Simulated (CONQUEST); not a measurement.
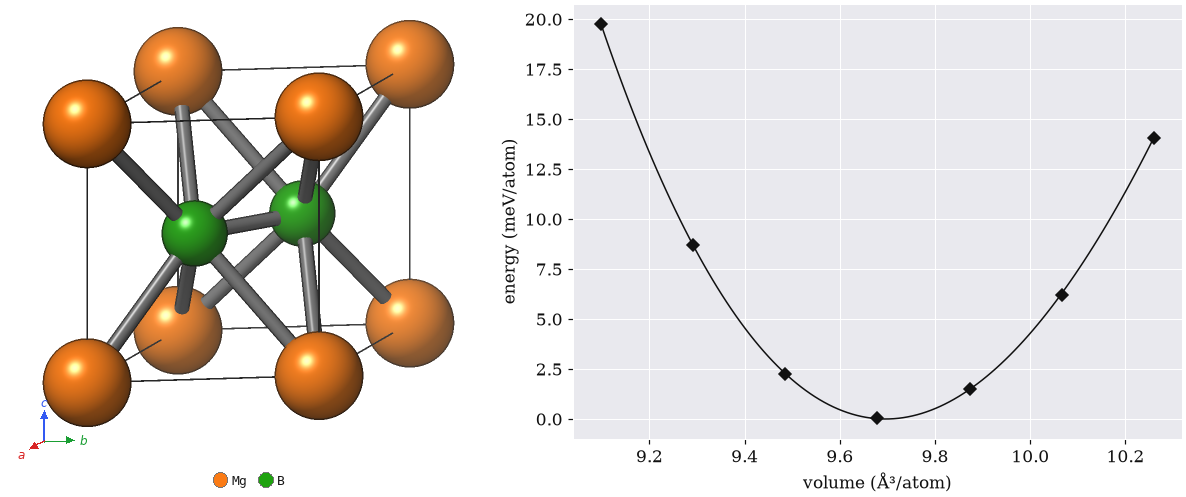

Plotted: energy against volume for MgB₂, space group P6/mmm (No. 191). The conventional cell is drawn beside the plot.

Structure:
```
CELL_PARAMETERS angstrom
3.08500 0.00000 0.00000
0.00000 3.52300 0.00000
0.00000 0.00000 5.34338
ATOMIC_POSITIONS crystal
Mg 0.00000 0.00000 0.00000
Mg 0.50000 0.00000 0.50000
B 0.00000 0.50000 0.33333
B 0.50000 0.50000 0.83333
B 0.00000 0.50000 0.66667
B 0.50000 0.50000 0.16667
```

Method: DFT in numerical atomic orbitals with pseudopotentials, no spin polarisation; energies at scaled volumes of the given cell, shape and fractions fixed, counted from the fit's minimum, third-order Birch-Murnaghan fit (CONQUEST 1.3). Level: PBEsol.

- k mesh: 9×8×5
- occupations: Fermi–Dirac
- smearing width: 0.05 eV
- potentials: PseudoDojo NC PBEsol
- program settings: basis DZP, grid points 32,36,60

From this curve and the settings, what does the calculation give for the pressure at the same points?

The pressure falls from 11.10 GPa at volume 9.10 Å³/atom to −7.76 GPa at 10.26 Å³/atom, and changes sign near 9.69 Å³/atom.

| volume (Å³/atom) | pressure (GPa) |
| --- | --- |
| 9.10 | 11.10 |
| 9.29 | 7.21 |
| 9.49 | 3.48 |
| 9.68 | 0.20 |
| 9.87 | −2.60 |
| 10.07 | −5.26 |
| 10.26 | −7.76 |

Limits of the calculation: shape and atomic fractions are frozen while scaling, which makes layered, chain and framework solids too stiff.

Cost: the PBEsol equation of state behind this took 14 min (wall time) on one thread of Intel Xeon Platinum 8488C (Sapphire Rapids). The host was shared, so the time is rough.
